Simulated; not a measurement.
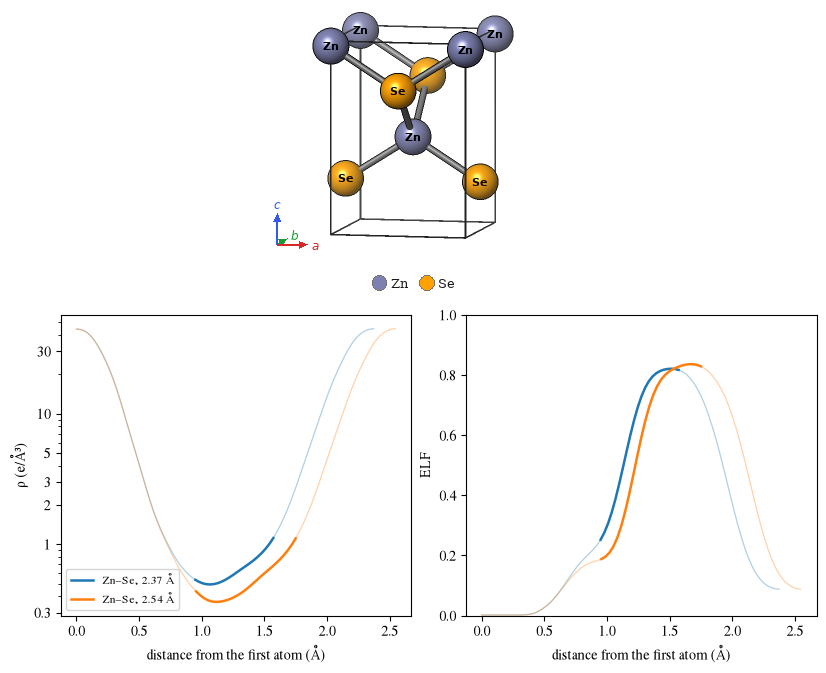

Figure. ZnSe. Valence electron density and ELF along straight lines between neighbouring atoms. Thin, pale parts lie inside the atomic spheres. The structure is drawn too.

Space group Imm2; changed on purpose from its base cell (atom 1 (Zn) moved by (-0.150, +0.000) A along x and z); not relaxed (largest force 0.8 eV/Å); computed pressure about 3 GPa in this cell.

Computed with DFT PBE, scalar-relativistic, plane waves, PAW.

The density is the valence pseudo-density of a PAW calculation; it isn't the true density close to the nuclei.

Input

```
crystal:
  lattice:
    - [0.0, 2.8338, 2.8338]
    - [2.8338, 0.0, 2.8338]
    - [2.8338, 2.8338, 0.0]
  atoms:
    - { symbol: Zn, position: [0.0264662291, -0.0264662291, -0.0264662291] }
    - { symbol: Se, position: [0.75, 0.75, 0.75] }
basis:
  ecutwfc: 420
kpoints:
  mp_grid: { grid: [8, 8, 8] }
hamiltonian:
  xc: pbe
scf:
  occupations: { method: gaussian, width: 0.05 }
output:
  forces: true
  stress: true
  eigenvalues: true
  write_density: true
  write_potential: true
  elf: true
  volumetric_format: npy
```

Launched as:

```sh
dft run input.yaml --threads 1 --pin off --max-ram 2560MiB --backend cpu --events-out ev --progress --plain --runs-dir out
```

Below, planes, directions and counts refer to the conventional cell (a = 4.01 Å, b = 4.01 Å, c = 5.67 Å, α = 90.00°, β = 90.00°, γ = 90.00°).

What can be read from the curves?

Zn–Se (2.37 Å): ρ is about 0.53 e/Å³ halfway; the ELF is about 0.60 at the midpoint.
Zn–Se (2.54 Å): ρ at the midpoint is about 0.4 e/Å³; the ELF is about 0.60 at the midpoint.

Run time: the PBE single point behind this (2 atoms in its input) needed 2.8 s (wall time) on one thread of AMD EPYC 9R45 (Zen 5), with a peak memory of 0.44 GiB. The host was shared, and the program was a development build.
